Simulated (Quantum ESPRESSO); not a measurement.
# ErB2: which magnetic order is lowest

Does ErB2 prefer parallel or opposed moments, or none?

Method: PBE with U = 6 eV on Er f (atomic projectors); plane waves with SSSP 1.3 efficiency PBE potentials, no spin-orbit coupling, in Quantum ESPRESSO 7.5.

### 1. The starting structure

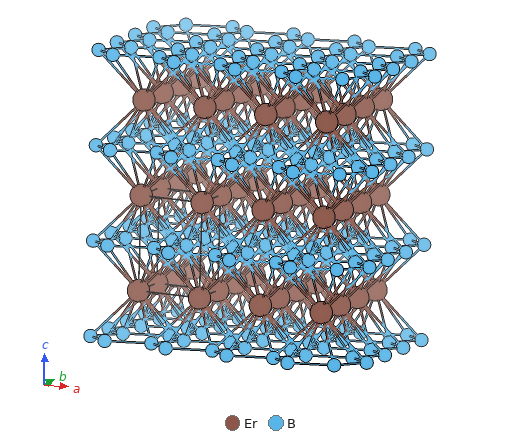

The starting structure, seen slightly off an axis (erbium brown, boron blue). 3×3×2 cells are drawn. Some periodic images of atoms are drawn too.

The cell comes from the Crystallography Open Database.

### 2. Run 1, typed as ferro +

The signs are those of the starting moments on the seeded atoms, the atoms that are given a moment.

pw.in reads:

```
&CONTROL
  calculation = 'scf'
  prefix = 'pwscf'
  outdir = './tmp'
  pseudo_dir = './pseudo'
  disk_io = 'nowf'
/
&SYSTEM
  ibrav = 0
  celldm(1) = 8
  nat = 3
  ntyp = 2
  ecutwfc = 50
  ecutrho = 400
  nbnd = 23
  occupations = 'smearing'
  smearing = 'fd'
  degauss = 0.00367493
  nspin = 2
  starting_magnetization(1) = 0.1364
  starting_magnetization(2) = 0
/
&ELECTRONS
  conv_thr = 3d-07
  electron_maxstep = 150
  mixing_beta = 0.3
/
ATOMIC_SPECIES
Er    167.2590 Er.paw.z_22.atompaw.wentzcovitch.v1.2.upf
B      10.8100 b_pbe_v1.4.uspp.F.UPF
CELL_PARAMETERS alat
   0.7747877110966    0.0000000000000    0.0000000000000
  -0.3873938555483    0.6709858403466    0.0000000000000
   0.0000000000000    0.0000000000000    0.8952577515415
ATOMIC_POSITIONS crystal
Er      0.0000000000    0.0000000000    0.0000000000
B       0.3333333333    0.6666666667    0.5000000000
B       0.6666666667    0.3333333333    0.5000000000
K_POINTS automatic
10 10 10 0 0 0
HUBBARD {atomic}
U Er-4f 6.0000
```

Started as:

```bash
$ OMP_NUM_THREADS=1 mpirun -n 4 pw.x -nk 4 -in pw.in > pw.out
```

The program printed:

```text
Program PWSCF v.7.5 starts
     [... lines left out ...]
     number of atoms/cell      =            3
     [... lines left out ...]
     number of electrons       =        28.00
     number of Kohn-Sham states=           23
     kinetic-energy cutoff     =      50.0000  Ry
     charge density cutoff     =     400.0000  Ry
     scf convergence threshold =      3.0E-07
     [... lines left out ...]
     24 Sym. Ops., with inversion, found
     [... lines left out ...]
     number of k points=    84  Fermi-Dirac smearing, width (Ry)=  0.0037
     [... lines left out ...]
     iteration #122     ecut=    50.00 Ry     beta= 0.30
     [... lines left out ...]
[key lines of the parts left out:]
total energy              =    -898.48436851 Ry
total magnetization       =     2.58 Bohr mag/cell
```

It took 4.2 min on 4 MPI ranks of Intel Xeon Platinum 8488C (Sapphire Rapids), shared host; peak memory 0.67 GiB.

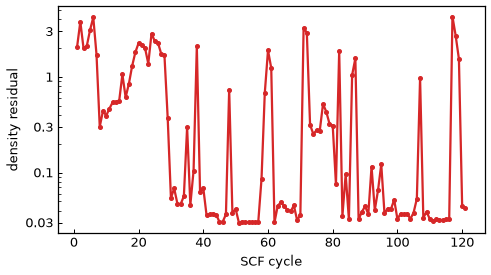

Residual by cycle in this run.

The run was cut off at its time limit.

After 121 cycles the residual stands at 0.042.

### 3. Run 2 (antiferro q=(0,0,1/2) +−)

The cell is doubled to 6 atoms to hold this order. The wavevector q is in fractions of the reciprocal vectors of the crystal's primitive cell, as the cells of these inputs are built from it; moments change sign between cells as cos(2π q·R).

pw.in reads:

```
&CONTROL
  calculation = 'scf'
  prefix = 'pwscf'
  outdir = './tmp'
  pseudo_dir = './pseudo'
  disk_io = 'nowf'
/
&SYSTEM
  ibrav = 0
  celldm(1) = 8
  nat = 6
  ntyp = 3
  ecutwfc = 50
  ecutrho = 400
  nbnd = 38
  occupations = 'smearing'
  smearing = 'fd'
  degauss = 0.00367493
  nspin = 2
  starting_magnetization(1) = 0.1364
  starting_magnetization(2) = -0.1364
  starting_magnetization(3) = 0
/
&ELECTRONS
  conv_thr = 6d-07
  electron_maxstep = 150
  mixing_beta = 0.3
/
ATOMIC_SPECIES
Er1   167.2590 Er.paw.z_22.atompaw.wentzcovitch.v1.2.upf
Er2   167.2590 Er.paw.z_22.atompaw.wentzcovitch.v1.2.upf
B      10.8100 b_pbe_v1.4.uspp.F.UPF
CELL_PARAMETERS alat
   0.7747877110966    0.0000000000000    0.0000000000000
  -0.3873938555483    0.6709858403466    0.0000000000000
   0.0000000000000    0.0000000000000    1.7905155030829
ATOMIC_POSITIONS crystal
Er1     0.0000000000    0.0000000000    0.0000000000
Er2     0.0000000000    0.0000000000    0.5000000000
B       0.3333333333    0.6666666667    0.2500000000
B       0.3333333333    0.6666666667    0.7500000000
B       0.6666666667    0.3333333333    0.2500000000
B       0.6666666667    0.3333333333    0.7500000000
K_POINTS automatic
10 10 5 0 0 0
HUBBARD {atomic}
U Er1-4f 6.0000
U Er2-4f 6.0000
```

The program printed:

```text
[banner, memory and clock lines left out]
Program PWSCF v.7.5 starts

     file Er.paw.z_22.atompaw.wentzcovitch.v1.2.upf: wavefunction(s)  6S 0P 5D 0D 4F 0F renormalized
     file Er.paw.z_22.atompaw.wentzcovitch.v1.2.upf: wavefunction(s)  6S 0P 5D 0D 4F 0F renormalized
     Message from routine setup:
     using ibrav=0 with symmetry is DISCOURAGED, use correct ibrav instead

     bravais-lattice index     =            0
     lattice parameter (alat)  =       8.0000  a.u.
     unit-cell volume          =     476.5891 (a.u.)^3
     number of atoms/cell      =            6
     number of atomic types    =            3
     number of electrons       =        56.00
     number of Kohn-Sham states=           38
     kinetic-energy cutoff     =      50.0000  Ry
     charge density cutoff     =     400.0000  Ry
     scf convergence threshold =      6.0E-07
     mixing beta               =       0.3000
     number of iterations used =            8  plain     mixing
     Exchange-correlation=  SLA  PW   PBX  PBC
                           (   1   4   3   4   0   0   0)
     Hubbard projectors: atomic
     Hubbard parameters of DFT+U (Dudarev formulation) in eV:
     U(Er1-4f) =  6.0000
     U(Er2-4f) =  6.0000

     Internal variables: lda_plus_u =T, lda_plus_u_kind = 0

     Internal variables: orbital_resolved =F, hub_pot_fix =F, apply_U = F

     celldm(1)=   8.000000  celldm(2)=   0.000000  celldm(3)=   0.000000
     celldm(4)=   0.000000  celldm(5)=   0.000000  celldm(6)=   0.000000

     crystal axes: (cart. coord. in units of alat)
               a(1) = (   0.774788   0.000000   0.000000 )
               a(2) = (  -0.387394   0.670986   0.000000 )
               a(3) = (   0.000000   0.000000   1.790516 )

     reciprocal axes: (cart. coord. in units 2 pi/alat)
               b(1) = (  1.290676  0.745172 -0.000000 )
               b(2) = (  0.000000  1.490344  0.000000 )
               b(3) = (  0.000000 -0.000000  0.558498 )

     PseudoPot. # 1 for Er read from file:
     Er.paw.z_22.atompaw.wentzcovitch.v1.2.upf
     Pseudo is Projector augmented-wave + core cor, Zval = 22.0

     PseudoPot. # 2 for Er read from file:
     Er.paw.z_22.atompaw.wentzcovitch.v1.2.upf
     Pseudo is Projector augmented-wave + core cor, Zval = 22.0

     PseudoPot. # 3 for B  read from file:
     b_pbe_v1.4.uspp.F.UPF
     Pseudo is Ultrasoft + core correction, Zval =  3.0

     atomic species   valence    mass     pseudopotential
     Er1              22.00   167.25900     Er( 1.00)
     Er2              22.00   167.25900     Er( 1.00)
     B                 3.00    10.81000     B ( 1.00)

     Starting magnetic structure
     atomic species   magnetization
     Er1             0.136
     Er2            -0.136
     B               0.000

     24 Sym. Ops., with inversion, found

   Cartesian axes

     site n.     atom                  positions (alat units)
         1        Er1    tau(   1) = (   0.0000000   0.0000000   0.0000000  )
         2        Er2    tau(   2) = (   0.0000000   0.0000000   0.8952578  )
         3        B      tau(   3) = (  -0.0000000   0.4473239   0.4476289  )
         4        B      tau(   4) = (  -0.0000000   0.4473239   1.3428866  )
         5        B      tau(   5) = (   0.3873939   0.2236619   0.4476289  )
         6        B      tau(   6) = (   0.3873939   0.2236619   1.3428866  )

     number of k points=    42  Fermi-Dirac smearing, width (Ry)=  0.0037
                       cart. coord. in units 2pi/alat
        k(    1) = (   0.0000000   0.0000000   0.0000000), wk =   0.0020000
        k(    2) = (   0.0000000   0.0000000   0.1116997), wk =   0.0040000
        k(    3) = (   0.0000000   0.0000000   0.2233994), wk =   0.0040000
        k(    4) = (   0.0000000   0.1490344   0.0000000), wk =   0.0120000
        k(    5) = (   0.0000000   0.1490344   0.1116997), wk =   0.0240000
        [... 37 further k-points ...]

     Dense  grid:    64447 G-vectors     FFT dimensions: (  40,  40,  96)

     Smooth grid:    22649 G-vectors     FFT dimensions: (  27,  27,  72)

     Generating pointlists ...
     new r_m :   0.2610 (alat units)  2.0883 (a.u.) for type    1
     new r_m :   0.2610 (alat units)  2.0883 (a.u.) for type    2
     new r_m :   0.1845 (alat units)  1.4762 (a.u.) for type    3

     Initial potential from superposition of free atoms

     starting charge      55.9905, renormalised to      56.0000

     STARTING HUBBARD OCCUPATIONS:

     =================== HUBBARD OCCUPATIONS ===================
     ------------------------ ATOM    1 ------------------------
     Tr[ns(  1)] (up, down, total) =   7.00000  4.00000 11.00000
     Atomic magnetic moment for atom   1 =   3.00000
     [... lines left out ...]
     ------------------------ ATOM    2 ------------------------
     Tr[ns(  2)] (up, down, total) =   4.00000  7.00000 11.00000
     Atomic magnetic moment for atom   2 =  -3.00000
     [... lines left out ...]
     Number of occupied Hubbard levels =   22.0000

     Atomic wfc used for Hubbard projectors are NOT orthogonalized

     Starting wfcs are   80 randomized atomic wfcs
     Checking if some PAW data can be deallocated...

     Self-consistent Calculation

     iteration #  1     ecut=    50.00 Ry     beta= 0.30
     Davidson diagonalization with overlap
     ethr =  1.00E-02,  avg # of iterations =  2.1

     =================== HUBBARD OCCUPATIONS ===================
     ------------------------ ATOM    1 ------------------------
     Tr[ns(  1)] (up, down, total) =   6.99953  6.55380 13.55333
     Atomic magnetic moment for atom   1 =   0.44573
     [... lines left out ...]
     ------------------------ ATOM    2 ------------------------
     Tr[ns(  2)] (up, down, total) =   2.29423  6.99753  9.29176
     Atomic magnetic moment for atom   2 =  -4.70330
     [... lines left out ...]
     Number of occupied Hubbard levels =   22.8451

     total energy              =   -1791.66339404 Ry
     estimated scf accuracy    <       8.96151910 Ry

     total magnetization       =    -4.28 Bohr mag/cell
     absolute magnetization    =     5.46 Bohr mag/cell

     iteration #  2     ecut=    50.00 Ry     beta= 0.30
     Davidson diagonalization with overlap
     ethr =  1.00E-02,  avg # of iterations =  6.2

     total energy              =   -1792.49505785 Ry
     estimated scf accuracy    <     259.34720558 Ry

     total magnetization       =    -0.27 Bohr mag/cell
     absolute magnetization    =     0.39 Bohr mag/cell

     [... further iterations left out ...]

     iteration #132     ecut=    50.00 Ry     beta= 0.30
     Davidson diagonalization with overlap
     ethr =  6.15E-09,  avg # of iterations =  4.5

     total energy              =   -1797.54652377 Ry
     estimated scf accuracy    <       0.00000283 Ry

     total magnetization       =    -0.01 Bohr mag/cell
     absolute magnetization    =     6.20 Bohr mag/cell

     iteration #133     ecut=    50.00 Ry     beta= 0.30
     Davidson diagonalization with overlap
     ethr =  5.06E-09,  avg # of iterations =  2.0

     Magnetic moment per site  (integrated on atomic sphere of radius R)
     atom   1 (R=0.261)  charge= 19.2590  magn=  3.0229
     atom   2 (R=0.261)  charge= 19.2587  magn= -3.0267
     atom   3 (R=0.185)  charge=  1.5270  magn= -0.0000
     atom   4 (R=0.185)  charge=  1.5270  magn= -0.0000
     atom   5 (R=0.185)  charge=  1.5270  magn= -0.0000
     atom   6 (R=0.185)  charge=  1.5270  magn= -0.0000

     End of self-consistent calculation

     =================== HUBBARD OCCUPATIONS ===================
     ------------------------ ATOM    1 ------------------------
     Tr[ns(  1)] (up, down, total) =   7.01129  4.02030 11.03159
     Atomic magnetic moment for atom   1 =   2.99099
     [... lines left out ...]
     ------------------------ ATOM    2 ------------------------
     Tr[ns(  2)] (up, down, total) =   4.02015  7.01127 11.03142
     Atomic magnetic moment for atom   2 =  -2.99112
     [... lines left out ...]
     Number of occupied Hubbard levels =   22.0630

     [... lines left out ...]
     the Fermi energy is    15.1872 ev

!    total energy              =   -1797.54652559 Ry
     estimated scf accuracy    <       0.00000056 Ry
     smearing contrib. (-TS)   =      -0.00147311 Ry
     internal energy E=F+TS    =   -1797.54505248 Ry

     The total energy is F=E-TS. E is the sum of the following terms:
     one-electron contribution =    -462.10806182 Ry
     hartree contribution      =     243.23556438 Ry
     xc contribution           =     -77.97520315 Ry
     ewald contribution        =    -523.46307013 Ry
     Hubbard energy            =       0.00294766 Ry
     one-center paw contrib.   =    -977.23722941 Ry

     total magnetization       =    -0.01 Bohr mag/cell
     absolute magnetization    =     6.20 Bohr mag/cell

     convergence has been achieved in 133 iterations
```

The job ended after 12 min (4 MPI ranks; peak memory 1.2 GiB).

Spin moment in the atom's sphere by atom:

| atom | spin moment in the atom's sphere (μB) |
| --- | --- |
| Er1 | 3.02 |
| Er2 | -3.03 |
| B3 | 0.00 |
| B4 | 0.00 |
| B5 | 0.00 |
| B6 | 0.00 |

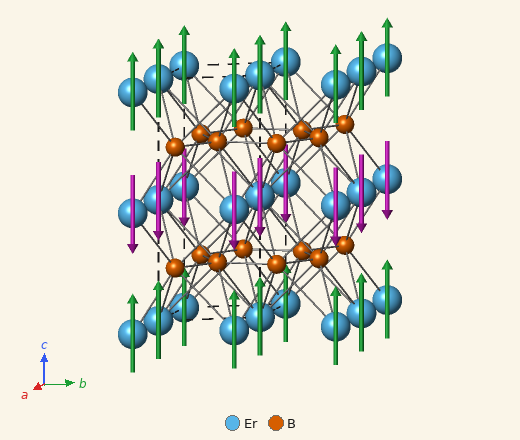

Spin moment in the atom's sphere as arrows, the longest 3.03 μB. Up and down stand for the sign. Arrows give size and sign along the axis of quantisation, drawn up and down the page. The two directions have two colours. 2×2×1 cells are drawn. Some periodic images of atoms are drawn too.

Read from the output:

```yaml
smearing_term_ts: 0.02004 eV
magnetization: -0.012 μB
absolute_magnetization: 6.2 μB
final_state: antiferromagnetic
```

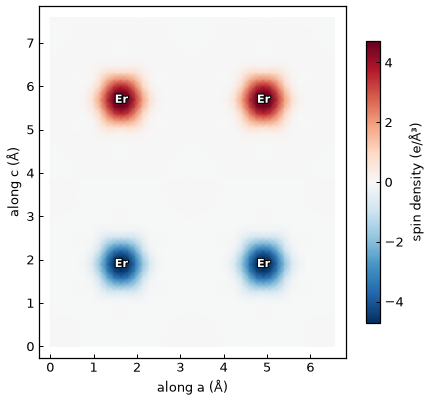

Spin density in the ac plane at fractional y = 0.000, with atoms of Er within 0.2 Å of it. The map starts off the cell's origin, so that atoms lie inside it.

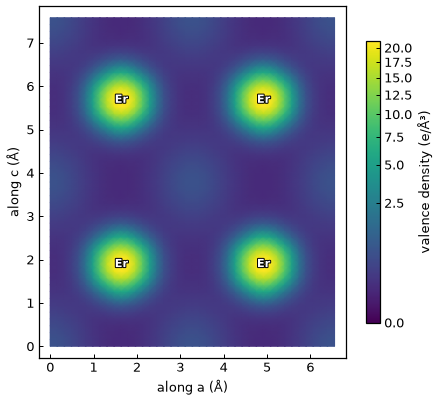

Valence density in the ac plane at fractional y = 0.000, with atoms of Er within 0.2 Å of it. It is the smooth field of the valence electrons, not physical close to the nuclei. The map starts off the cell's origin, so that atoms lie inside it. The colour scale is stretched toward low values.

### 4. Run 3, typed as antiferro q=(0,1/2,0) +−

This order needs a doubled cell of 6 atoms.

pw.in: that of step 3 with these lines changed.

```diff
@@ -34,13 +34,13 @@
    0.7747877110966    0.0000000000000    0.0000000000000
-  -0.3873938555483    0.6709858403466    0.0000000000000
-   0.0000000000000    0.0000000000000    1.7905155030829
+  -0.7747877110966    1.3419716806931    0.0000000000000
+   0.0000000000000    0.0000000000000    0.8952577515415
 ATOMIC_POSITIONS crystal
 Er1     0.0000000000    0.0000000000    0.0000000000
-Er2     0.0000000000    0.0000000000    0.5000000000
-B       0.3333333333    0.6666666667    0.2500000000
-B       0.3333333333    0.6666666667    0.7500000000
-B       0.6666666667    0.3333333333    0.2500000000
-B       0.6666666667    0.3333333333    0.7500000000
+Er2     0.0000000000    0.5000000000    0.0000000000
+B       0.3333333333    0.3333333334    0.5000000000
+B       0.3333333333    0.8333333333    0.5000000000
+B       0.6666666667    0.1666666666    0.5000000000
+B       0.6666666667    0.6666666666    0.5000000000
 K_POINTS automatic
-10 10 5 0 0 0
+10 5 10 0 0 0
 HUBBARD {atomic}
```

The program printed:

```text
     [... lines left out ...]
Program PWSCF v.7.5 starts
     [... lines left out ...]
     number of atoms/cell      =            6
     [... lines left out ...]
     number of electrons       =        56.00
     number of Kohn-Sham states=           38
     kinetic-energy cutoff     =      50.0000  Ry
     charge density cutoff     =     400.0000  Ry
     scf convergence threshold =      6.0E-07
     [... lines left out ...]
      8 Sym. Ops., with inversion, found
     [... lines left out ...]
     number of k points=   108  Fermi-Dirac smearing, width (Ry)=  0.0037
     [... lines left out ...]
     iteration # 65     ecut=    50.00 Ry     beta= 0.30
     [... lines left out ...]
     Magnetic moment per site  (integrated on atomic sphere of radius R)
     atom   1 (R=0.261)  charge= 19.2593  magn=  3.0147
     atom   2 (R=0.261)  charge= 19.2600  magn= -3.0184
     atom   3 (R=0.185)  charge=  1.5265  magn=  0.0044
     atom   4 (R=0.185)  charge=  1.5276  magn= -0.0046
     atom   5 (R=0.185)  charge=  1.5276  magn= -0.0046
     atom   6 (R=0.185)  charge=  1.5265  magn=  0.0044
     [... lines left out ...]
     Tr[ns(  1)] (up, down, total) =   7.01120  4.02547 11.03667
     [... lines left out ...]
     Tr[ns(  2)] (up, down, total) =   4.02392  7.01122 11.03514
     [... lines left out ...]
     the Fermi energy is    15.1789 ev
!    total energy              =   -1797.56508264 Ry
     estimated scf accuracy    <       0.00000053 Ry
     smearing contrib. (-TS)   =      -0.00148153 Ry
     [... lines left out ...]
     total magnetization       =    -0.01 Bohr mag/cell
     absolute magnetization    =     6.16 Bohr mag/cell
     convergence has been achieved in  65 iterations
```

Wall time 10 min (4 MPI ranks); peak memory 1.5 GiB.

Spin moment in the atom's sphere by atom:

| atom | spin moment in the atom's sphere (μB) |
| --- | --- |
| Er1 | 3.01 |
| Er2 | -3.02 |
| B3 | 0.00 |
| B4 | 0.00 |
| B5 | 0.00 |
| B6 | 0.00 |

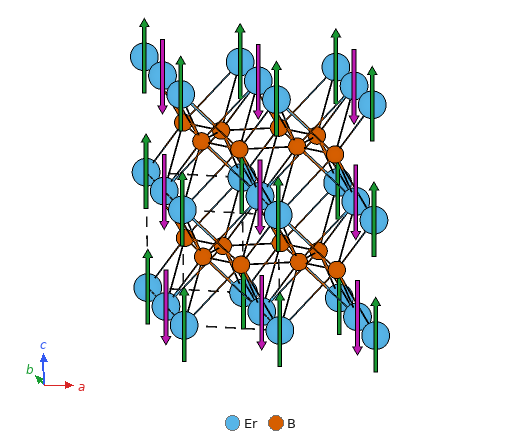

Spin moment in the atom's sphere as arrows, the longest 3.02 μB. Up and down stand for the sign. Arrows give size and sign along the axis of quantisation, drawn up and down the page. The two directions have two colours. 2×1×2 cells are drawn. Some periodic images of atoms are drawn too.

Numbers from this step:

```
smearing term TS       : 0.02016 eV
magnetization          : -0.011 μB
absolute magnetization : 6.156 μB
final state            : antiferromagnetic
```

### 5. Run 4, typed as antiferro q=(0,1/2,1/2) +−

This order needs a doubled cell of 6 atoms.

pw.in: that of step 4 with these lines changed.

```diff
@@ -35,3 +35,3 @@
   -0.7747877110966    1.3419716806931    0.0000000000000
-   0.0000000000000    0.0000000000000    0.8952577515415
+  -0.3873938555483    0.6709858403466    0.8952577515415
 ATOMIC_POSITIONS crystal
@@ -39,6 +39,6 @@
 Er2     0.0000000000    0.5000000000    0.0000000000
-B       0.3333333333    0.3333333334    0.5000000000
-B       0.3333333333    0.8333333333    0.5000000000
-B       0.6666666667    0.1666666666    0.5000000000
-B       0.6666666667    0.6666666666    0.5000000000
+B       0.3333333333    0.0833333333    0.5000000000
+B       0.3333333333    0.5833333333    0.5000000000
+B       0.6666666667    0.9166666666    0.5000000000
+B       0.6666666667    0.4166666666    0.5000000000
 K_POINTS automatic
```

The program printed:

```text
     [... lines left out ...]
Program PWSCF v.7.5 starts
     [... lines left out ...]
     number of atoms/cell      =            6
     [... lines left out ...]
     number of electrons       =        56.00
     number of Kohn-Sham states=           38
     kinetic-energy cutoff     =      50.0000  Ry
     charge density cutoff     =     400.0000  Ry
     scf convergence threshold =      6.0E-07
     [... lines left out ...]
      8 Sym. Ops., with inversion, found
     [... lines left out ...]
     number of k points=    93  Fermi-Dirac smearing, width (Ry)=  0.0037
     [... lines left out ...]
     iteration # 82     ecut=    50.00 Ry     beta= 0.30
     [... lines left out ...]
     Magnetic moment per site  (integrated on atomic sphere of radius R)
     atom   1 (R=0.261)  charge= 19.2593  magn=  3.0085
     atom   2 (R=0.261)  charge= 19.2587  magn= -3.0283
     atom   3 (R=0.185)  charge=  1.5265  magn= -0.0006
     atom   4 (R=0.185)  charge=  1.5265  magn= -0.0006
     atom   5 (R=0.185)  charge=  1.5265  magn= -0.0006
     atom   6 (R=0.185)  charge=  1.5265  magn= -0.0006
     [... lines left out ...]
     Tr[ns(  1)] (up, down, total) =   7.01119  4.02519 11.03638
     [... lines left out ...]
     Tr[ns(  2)] (up, down, total) =   4.01872  7.01099 11.02972
     [... lines left out ...]
     the Fermi energy is    15.1775 ev
!    total energy              =   -1797.50521108 Ry
     estimated scf accuracy    <       0.00000044 Ry
     smearing contrib. (-TS)   =      -0.00150879 Ry
     [... lines left out ...]
     total magnetization       =    -0.05 Bohr mag/cell
     absolute magnetization    =     6.15 Bohr mag/cell
     convergence has been achieved in  82 iterations
```

Wall time 13 min (4 MPI ranks); peak memory 1.4 GiB.

Read from the output:

| Item | Value |
| --- | --- |
| smearing term TS | 0.02053 eV |
| magnetization | -0.05 μB |
| absolute magnetization | 6.149 μB |
| final state | antiferromagnetic |
| largest moment | 3.028 μB |

[end of part 1 of 2]

[Logs and program files are shortened in this print: banners, set-up blocks, solver, clock and traceback lines can be left out without a mark of their own.]

[Logs are printed without paths, hosts, clocks, repeated set-up lines and the standing remarks that a program may print on its own settings, such as how far it seeks lower states.]

[Hosts, paths, dates, database ids (printed as entryN), source tags and the programs' standing remarks are cut or masked in the printed files.]

[Where a cell is said to come from a database of computed structures, the database is the Materials Project.]
